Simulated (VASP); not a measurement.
## B2O: phonons from a supercell

Aim: the phonon dispersion and thermal properties of B2O. The start is a cell from a database of measured crystal structures.

Calculated with VASP 6.6.1; PBEsol; plane waves and PAW (O, B).

## Step 1: Set-up

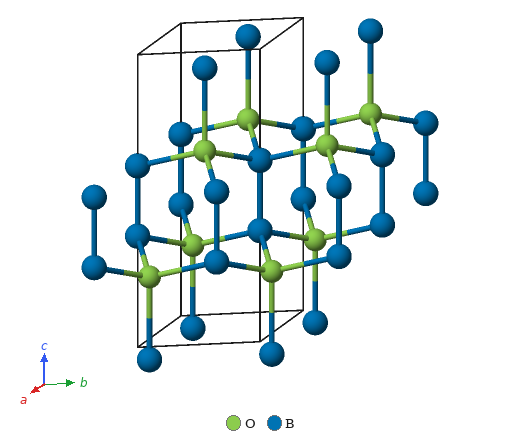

The starting structure, seen slightly off an axis (oxygen green, boron blue). 2×2×1 cells are drawn. Some periodic images of atoms are drawn too.

Structure file:

```xyz
6
Lattice="2.8790 0.0000 0.0000 -1.4395 2.4933 0.0000 0.0000 0.0000 7.0520" Properties=species:S:1:pos:R:3 pbc="T T T"
O     0.0000    1.6622    4.8941
O     1.4395    0.8311    2.1579
B     0.0000    1.6622    6.8898
B     1.4395    0.8311    0.1622
B     0.0000    0.0000    4.3722
B     0.0000    0.0000    2.6798
```

## Step 2: Relax the host

The later steps need the crystal at this functional's own lattice; a raised cutoff keeps the stress reliable while the cell changes.

Contents of INCAR:

```
SYSTEM = B2O
PREC = Accurate
ENCUT = 520
EDIFF = 1E-06
NELM = 120
ISMEAR = 0
SIGMA = 0.05
LREAL = .FALSE.
ALGO = Normal
GGA = PS
NBANDS = 18
LORBIT = 11
LWAVE = .FALSE.
LCHARG = .FALSE.
KPAR = 4
IBRION = 2
NSW = 40
ISIF = 3
EDIFFG = -0.02
POTIM = 0.4
```

Contents of POSCAR:

```
B2O
1.0
    2.8790000000      0.0000000000      0.0000000000
   -1.4395000000      2.4932871375      0.0000000000
    0.0000000000      0.0000000000      7.0520000000
O B
2 4
Direct
    0.3333333333      0.6666666667      0.6940000000
    0.6666666667      0.3333333333      0.3060000000
    0.3333333333      0.6666666667      0.9770000000
    0.6666666667      0.3333333333      0.0230000000
    0.0000000000      0.0000000000      0.6200000000
    0.0000000000      0.0000000000      0.3800000000
```

Contents of KPOINTS:

```
Automatic mesh
0
Gamma
8 8 3
0 0 0
```

The projector-augmented-wave data sets are O and B (PBE family, release 64).

On the command line:

```bash
$ mpirun -np 4 vasp_std
```

Output:

```text
[banner, memory and clock lines left out]
running    4 mpi-ranks, on    1 nodes
 distrk:  each k-point on    1 cores,    4 groups
 distr:  one band on    1 cores,    1 groups

 POSCAR found type information on POSCAR O B
 POSCAR found :  2 types and       6 ions
|                                                                             |
|               ----> ADVICE to this user running VASP <----                  |
|                                                                             |
|     You enforced a specific xc type in the INCAR file but a different       |
|     [... a line on the potential file left out ...]
|     I HOPE YOU KNOW WHAT YOU ARE DOING!                                     |
|                                                                             |

 LDA part: xc-table for (Slater+PW92), standard interpolation
 POSCAR, INCAR and KPOINTS ok, starting setup
 FFT: planning ... GRIDC
 FFT: planning ... GRID_SOFT
 FFT: planning ... GRID
 WAVECAR not read
 entering main loop
       N       E                     dE             d eps       ncg     rms          rms(c)
DAV:   1     0.755119310075E+02    0.75512E+02   -0.12470E+04   900   0.124E+03
DAV:   2    -0.390372422721E+02   -0.11455E+03   -0.11141E+03  1200   0.244E+02
DAV:   3    -0.436419917396E+02   -0.46047E+01   -0.45823E+01  1160   0.486E+01
DAV:   4    -0.436724050553E+02   -0.30413E-01   -0.30383E-01  1262   0.423E+00
DAV:   5    -0.436726070139E+02   -0.20196E-03   -0.20193E-03  1142   0.318E-01    0.907E+00
DAV:   6    -0.399506938889E+02    0.37219E+01   -0.73088E+00  1052   0.168E+01    0.445E+00
DAV:   7    -0.397058109458E+02    0.24488E+00   -0.29894E+00  1030   0.782E+00    0.207E+00
DAV:   8    -0.399623582617E+02   -0.25655E+00   -0.48115E+00  1028   0.875E+00    0.257E+00
DAV:   9    -0.396168161841E+02    0.34554E+00   -0.51069E-01  1018   0.416E+00    0.124E+00
DAV:  10    -0.395392092967E+02    0.77607E-01   -0.51573E-01  1072   0.316E+00    0.524E-01
DAV:  11    -0.395491805137E+02   -0.99712E-02   -0.18455E-01  1036   0.168E+00    0.693E-01
DAV:  12    -0.395324610979E+02    0.16719E-01   -0.68940E-02  1046   0.981E-01    0.522E-02
DAV:  13    -0.395325583434E+02   -0.97246E-04   -0.13003E-03  1064   0.237E-01    0.325E-02
DAV:  14    -0.395325644524E+02   -0.61089E-05   -0.26918E-05  1142   0.318E-02    0.250E-02
DAV:  15    -0.395325543028E+02    0.10150E-04   -0.13684E-04  1108   0.608E-02    0.127E-02
DAV:  16    -0.395325471973E+02    0.71055E-05   -0.35379E-05  1012   0.282E-02    0.246E-03
DAV:  17    -0.395325470264E+02    0.17090E-06   -0.87023E-07   520   0.677E-03
   1 F= -.39532547E+02 E0= -.39530999E+02  d E =-.395325E+02
 curvature:   0.00 expect dE= 0.000E+00 dE for cont linesearch  0.000E+00
 trial: gam= 0.00000 g(F)=  0.492E-02 g(S)=  0.134E+01 ort = 0.000E+00 (trialstep = 0.100E+01)
 search vector abs. value=  0.134E+01
 bond charge predicted
       N       E                     dE             d eps       ncg     rms          rms(c)
DAV:   1    -0.425947673904E+02   -0.30622E+01   -0.58736E+01   984   0.692E+01    0.116E+01
DAV:   2    -0.406610686199E+02    0.19337E+01   -0.11799E+01   978   0.258E+01    0.272E+00
DAV:   3    -0.404073386421E+02    0.25373E+00   -0.13914E+00  1040   0.858E+00    0.148E+00
DAV:   4    -0.403732095180E+02    0.34129E-01   -0.11513E-01   990   0.248E+00    0.833E-01
DAV:   5    -0.403621267862E+02    0.11083E-01   -0.33385E-02  1076   0.121E+00    0.280E-01
DAV:   6    -0.403607880489E+02    0.13387E-02   -0.10725E-02   996   0.697E-01    0.149E-01
DAV:   7    -0.403601755687E+02    0.61248E-03   -0.17328E-03   974   0.282E-01    0.258E-02
DAV:   8    -0.403601891741E+02   -0.13605E-04   -0.11403E-04  1066   0.799E-02    0.900E-03
DAV:   9    -0.403601889265E+02    0.24758E-06   -0.37224E-06  1022   0.151E-02
   2 F= -.40360189E+02 E0= -.40358294E+02  d E =-.827642E+00
[... from here on, the cycles between the ionic steps are left out ...]
   3 F= -.40374192E+02 E0= -.40372247E+02  d E =-.841645E+00
   4 F= -.40584105E+02 E0= -.40582892E+02  d E =-.209912E+00
   5 F= -.40695748E+02 E0= -.40694287E+02  d E =-.321556E+00
   6 F= -.40709745E+02 E0= -.40707126E+02  d E =-.335553E+00
   7 F= -.40777740E+02 E0= -.40776405E+02  d E =-.679945E-01
   8 F= -.40781392E+02 E0= -.40779690E+02  d E =-.716468E-01
   9 F= -.40830375E+02 E0= -.40828880E+02  d E =-.489830E-01
  10 F= -.40911556E+02 E0= -.40908395E+02  d E =-.130164E+00
  11 F= -.41008308E+02 E0= -.41006340E+02  d E =-.226916E+00
  12 F= -.41089945E+02 E0= -.41086643E+02  d E =-.816367E-01
  13 F= -.41157272E+02 E0= -.41154378E+02  d E =-.148963E+00
  14 F= -.41219652E+02 E0= -.41217700E+02  d E =-.623800E-01
  15 F= -.41239690E+02 E0= -.41237879E+02  d E =-.824184E-01
  16 F= -.41275935E+02 E0= -.41274756E+02  d E =-.362450E-01
  17 F= -.41284823E+02 E0= -.41283107E+02  d E =-.451329E-01
  18 F= -.41294412E+02 E0= -.41293571E+02  d E =-.547220E-01
  19 F= -.41318467E+02 E0= -.41317455E+02  d E =-.240554E-01
  20 F= -.41324663E+02 E0= -.41323835E+02  d E =-.302512E-01
  21 F= -.41324739E+02 E0= -.41323911E+02  d E =-.303270E-01
  22 F= -.41328045E+02 E0= -.41327217E+02  d E =-.330612E-02
  23 F= -.41328049E+02 E0= -.41327221E+02  d E =-.330983E-02
  24 F= -.41331328E+02 E0= -.41330500E+02  d E =-.327881E-02
  25 F= -.41334207E+02 E0= -.41333379E+02  d E =-.615770E-02
  26 F= -.41334292E+02 E0= -.41333464E+02  d E =-.624272E-02
  27 F= -.41336187E+02 E0= -.41335359E+02  d E =-.189523E-02
  28 F= -.41336187E+02 E0= -.41335359E+02  d E =-.189508E-02
  29 F= -.41336426E+02 E0= -.41335598E+02  d E =-.239431E-03
 trial-energy change:   -0.000239  1 .order   -0.000246   -0.000863    0.000371
 step:   0.8284(harm=  0.8368)  dis= 0.00242  next Energy=   -41.336483 (dE=-0.297E-03)
 bond charge predicted
       N       E                     dE             d eps       ncg     rms          rms(c)
DAV:   1    -0.413364755388E+02   -0.49297E-04   -0.15776E-02   900   0.967E-01    0.333E-02
DAV:   2    -0.413364864339E+02   -0.10895E-04   -0.30926E-04  1094   0.134E-01    0.149E-02
DAV:   3    -0.413364836019E+02    0.28319E-05   -0.11087E-05  1174   0.254E-02    0.711E-03
DAV:   4    -0.413364829781E+02    0.62385E-06   -0.17662E-06   620   0.107E-02
  30 F= -.41336483E+02 E0= -.41335655E+02  d E =-.296217E-03
 curvature:  -0.57 expect dE=-0.165E-04 dE for cont linesearch -0.227E-07
 trial: gam= 0.07096 g(F)=  0.239E-04 g(S)=  0.498E-05 ort =-0.626E-05 (trialstep = 0.112E+01)
 search vector abs. value=  0.330E-04
 reached required accuracy - stopping structural energy minimisation
```

Run time: 2.5 min. Hardware: 4 MPI ranks of AMD EPYC 7R43, shared host; peak memory 0.6 GiB.

Lines that name or quote the potential files are left out of all logs, and their timing lines are given in words.

Parts of OUTCAR (step 2):

```text
ion  position               nearest neighbor table
   1  0.333  0.667  0.694-   5 1.74   5 1.74   5 1.74   3 2.00
   2  0.667  0.333  0.306-   6 1.74   6 1.74   6 1.74   4 2.00
   3  0.333  0.667  0.977-   4 1.69   4 1.69   4 1.69   1 2.00
   4  0.667  0.333  0.023-   3 1.69   3 1.69   3 1.69   2 2.00
   5  0.000  0.000  0.620-   6 1.69   1 1.74   1 1.74   1 1.74
   6  0.000  0.000  0.380-   5 1.69   2 1.74   2 1.74   2 1.74

  LATTYP: Found a hexagonal cell.
 ALAT       =     2.8790000000
 C/A-ratio  =     2.4494616186

 Subroutine GETGRP returns: Found 12 space group operations
 (whereof 12 operations were pure point group operations)

The static configuration has the point symmetry D_3d.

 Found     25 irreducible k-points:

   k-points           NKPTS =     25   k-points in BZ     NKDIM =     25   number of bands    NBANDS=     18

   dimension x,y,z NGX =    24 NGY =   24 NGZ =   54
   dimension x,y,z NGXF=    48 NGYF=   48 NGZF=  108

   ENCUT  =  520.0 eV  38.22 Ry    6.18 a.u.   5.35  5.35 13.11*2*pi/ulx,y,z

   NELECT =      24.0000    total number of electrons

 k-points in reciprocal lattice and weights: Automatic mesh
   0.00000000  0.00000000  0.00000000       0.005
   0.12500000 -0.00000000  0.00000000       0.031
   0.25000000 -0.00000000  0.00000000       0.031
   0.37500000  0.00000000  0.00000000       0.031
   0.50000000 -0.00000000  0.00000000       0.016
   0.12500000  0.12500000  0.00000000       0.031
   0.25000000  0.12500000  0.00000000       0.062
   0.37500000  0.12500000  0.00000000       0.062
   0.25000000  0.25000000  0.00000000       0.031
[...]
0.25000000  0.25000000  0.33333333       0.062
   0.37500000  0.25000000  0.33333333       0.062

 average (electrostatic) potential at core
       1 -73.3419       2 -73.3419       3 -26.1095       4 -26.1095       5 -29.7639
       6 -29.7639

 E-fermi :   5.7747

 k-point     1 :       0.0000    0.0000    0.0000
  band No.  band energies     occupation
    ...
      7      -0.9212      2.00000
      8      -0.8202      2.00000
      9      -0.8202      2.00000
     10       1.6391      2.00000
     11       3.0350      2.00000
     12       9.1687      0.00000
     13       9.1687      0.00000
     14       9.2428      0.00000
     15       9.5332      0.00000
     16      10.8995      0.00000
    ...

 k-point     2 :       0.1250   -0.0000    0.0000
  band No.  band energies     occupation
    ...
      7      -1.6854      2.00000
      8      -1.3229      2.00000
      9      -1.0960      2.00000
     10       1.9429      2.00000
     11       3.2186      2.00000
     12       7.7282      0.00000
     13       8.3168      0.00000
     14       9.3288      0.00000
     15       9.9759      0.00000
     16      11.0931      0.00000
    ...

 k-point     3 :       0.2500   -0.0000    0.0000
  band No.  band energies     occupation
    ...
      8      -1.7473      2.00000
      9      -1.3666      2.00000
     10       2.6502      2.00000
     11       3.1715      2.00000
     12       4.9141      2.00000
     13       6.8657      0.00000
     14       8.4917      0.00000
     15      10.2890      0.00000
     16      11.4220      0.00000
     17      12.2628      0.00000
    ...

  Total       -0.0195149     -0.0195149      0.0035773      0.0000000      0.0000000      0.0000000
  in kB       -0.6342660     -0.6342660      0.1162674      0.0000000      0.0000000      0.0000000
  external PRESSURE =      -0.3840882 kB  Pullay stress =       0.0000000 kB

  energy-cutoff  :      520.00
  volume of cell :       49.30
      direct lattice vectors                 reciprocal lattice vectors
     2.557802336  0.000000000 -0.000000000     0.390960625  0.225721222 -0.000000000
    -1.278901168  2.215121801  0.000000000    -0.000000000  0.451442444 -0.000000000
    -0.000000000  0.000000000  8.700451659     0.000000000 -0.000000000  0.114936562

 POSITION                                       TOTAL-FORCE (eV/Angst)
 -----------------------------------------------------------------------------------
     -0.00000      1.47675      5.75789        -0.000000      0.000000      0.006684
      1.27890      0.73837      2.94256         0.000000     -0.000000     -0.006684
     -0.00000      1.47675      8.44260         0.000000     -0.000000     -0.010357
      1.27890      0.73837      0.25785        -0.000000      0.000000      0.010357
     -0.00000      0.00000      5.21827         0.000000     -0.000000     -0.012556
     -0.00000      0.00000      3.48218        -0.000000      0.000000      0.012556
 -----------------------------------------------------------------------------------
    total drift:                                0.000000     -0.000000      0.000000

  FREE ENERGIE OF THE ION-ELECTRON SYSTEM (eV)
  ---------------------------------------------------
  free  energy   TOTEN  =       -41.3364829781 eV

  energy  without entropy=      -41.3348267044  energy(sigma->0) =      -41.33565484

 reached required accuracy - stopping structural energy minimisation

 total charge
# of ion       s       p       d       tot
------------------------------------------
    1        1.553   3.569   0.000   5.122
    2        1.553   3.569   0.000   5.122
    3        0.810   1.279   0.000   2.088
    4        0.810   1.279   0.000   2.088
    5        0.656   1.192   0.000   1.847
    6        0.656   1.192   0.000   1.847
--------------------------------------------------
tot          6.037  12.079   0.000  18.116

[... 3 further parts left out ...]
```

CONTCAR:

```
B2O
   1.00000000000000
     2.5578023360973301    0.0000000000000000   -0.0000000000000000
    -1.2789011680486650    2.2151218009224554    0.0000000000000000
    -0.0000000000000000    0.0000000000000000    8.7004516586450116
  O               B
     2     4
Direct
     0.3333333332999970    0.6666666667000030    0.6617918059009016
     0.6666666667000030    0.3333333332999970    0.3382081940990984
     0.3333333332999970    0.6666666667000030    0.9703632116340820
     0.6666666667000030    0.3333333332999970    0.0296367883659180
     0.0000000000000000    0.0000000000000000    0.5997703097426171
     0.0000000000000000    0.0000000000000000    0.4002296902573828
```

The k-mesh is coarse for a metal. The PAW data sets were made with PBE, which is usual practice but a small mismatch for other functionals. The run keeps the 12 symmetry operations of its start, so it cannot find a distortion of lower symmetry.

Relaxation path (22 of 30):

```tsv
step	energy less that of the first step (eV)	largest force (eV/Å)	pressure (GPa)	volume (Å³)
1	0.0000	0.1659	-22.70	50.62
2	-0.8276	0.8634	0.97	43.88
4	-1.0516	0.6228	3.05	43.23
5	-1.1632	0.9334	-2.91	43.36
7	-1.2452	0.9447	2.92	42.85
8	-1.2488	1.0303	4.12	42.74
9	-1.2978	0.9926	5.25	42.81
11	-1.4758	0.5305	12.90	43.11
12	-1.5574	0.7115	9.65	44.16
13	-1.6247	1.0142	3.95	46.28
15	-1.7071	0.9087	-2.39	48.54
16	-1.7434	0.4788	-0.11	48.59
18	-1.7619	0.2679	3.66	48.69
19	-1.7859	0.1271	1.61	49.49
20	-1.7921	0.1808	0.29	50.02
22	-1.7955	0.2104	-0.81	50.15
23	-1.7955	0.2013	-0.78	50.15
24	-1.7988	0.1287	-0.67	49.97
26	-1.8017	0.1510	-0.44	49.58
27	-1.8036	0.0570	0.38	49.25
29	-1.8039	0.0415	-0.19	49.31
30	-1.8039	0.0126	-0.04	49.30
```

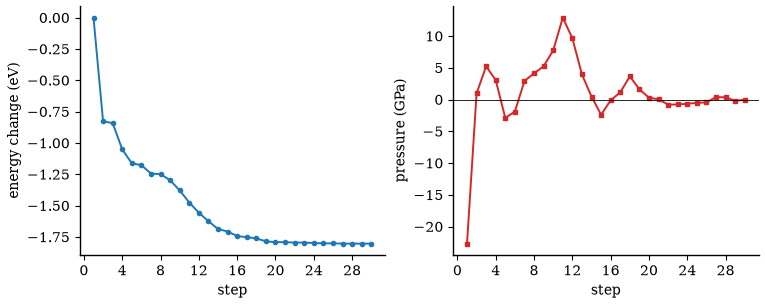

Energy and pressure along the relaxation.

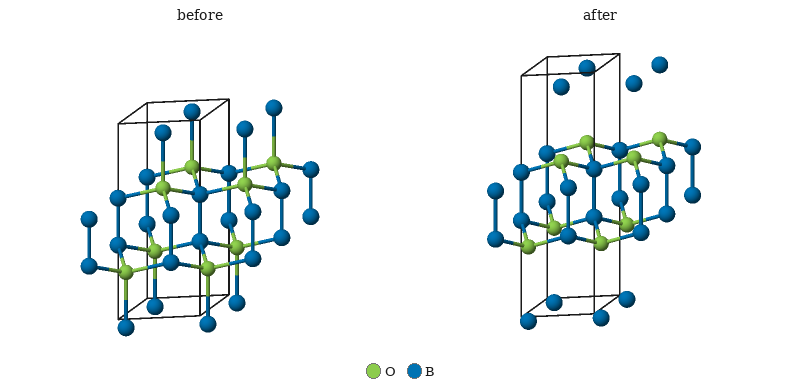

The structure before and after the relaxation, drawn at the same scale. Bonds to atoms that aren't drawn are left out.

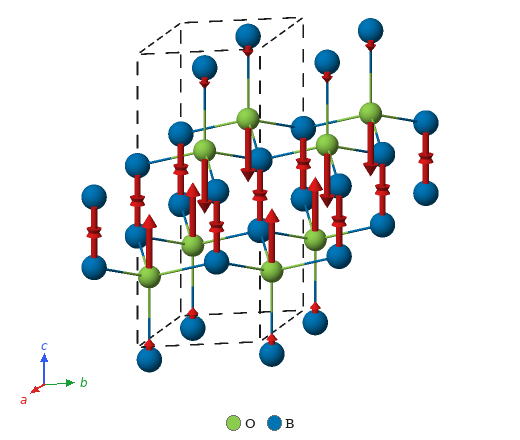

Displacements in the relaxation, exaggerated, measured against the changing cell; the longest in the cell stands for 0.28 Å. 2×2×1 cells are drawn. Some periodic images of atoms are drawn too.

```tsv
cell as run	before	after	change
a (Å)	2.879	2.558	-11.2 %
b (Å)	2.879	2.558	-11.2 %
c (Å)	7.052	8.700	+23.4 %
volume (Å³/atom)	8.44	8.22	-2.6 %
```

The atoms that moved most (Å, as changes of fractional coordinates times the final cell):

```tsv
atom	dx	dy	dz	length
O2	0.000	0.000	0.280	0.280
O1	0.000	0.000	-0.280	0.280
B5	0.000	0.000	-0.176	0.176
B6	0.000	0.000	0.176	0.176
B3	0.000	0.000	-0.058	0.058
B4	0.000	0.000	0.058	0.058
```

Final coordinates:

```
O B
1.0
     2.55780    0.00000    0.00000
    -1.27890    2.21512    0.00000
     0.00000    0.00000    8.70045
O B
2 4
Cartesian
  0.0000 1.4767 5.7579
  1.2789 0.7384 2.9426
  0.0000 1.4767 8.4426
  1.2789 0.7384 0.2579
  0.0000 0.0000 5.2183
  0.0000 0.0000 3.4822
```

This step gave:

| Quantity | Value |
| --- | --- |
| electronic steps | 209 |
| electrons | 24 |
| free energy (TOTEN) | -41.34 eV |
| energy at zero smearing | -41.34 eV |
| Fermi energy | 5.775 eV |
| pressure | -0.03841 GPa |
| metallic | yes |

The run ended after 30 ionic steps, 1.804 eV below its first step, once forces and stress met EDIFFG = -0.02.

An edge changed by 23 % against the database cell. In a metal the coarse mesh may share the blame.

[end of part 1 of 4]

[Lines on the potential files, build, host, timing and source positions are cut from VASP's logs without a mark.]

[Logs are printed without paths, hosts, clocks, repeated set-up lines and the standing remarks that a program may print on its own settings, such as how far it seeks lower states.]

[Hosts, paths, dates, database ids (printed as entryN), source tags and the programs' standing remarks are cut or masked in the printed files.]

[Runs that stopped without an error message from VASP are left out.]
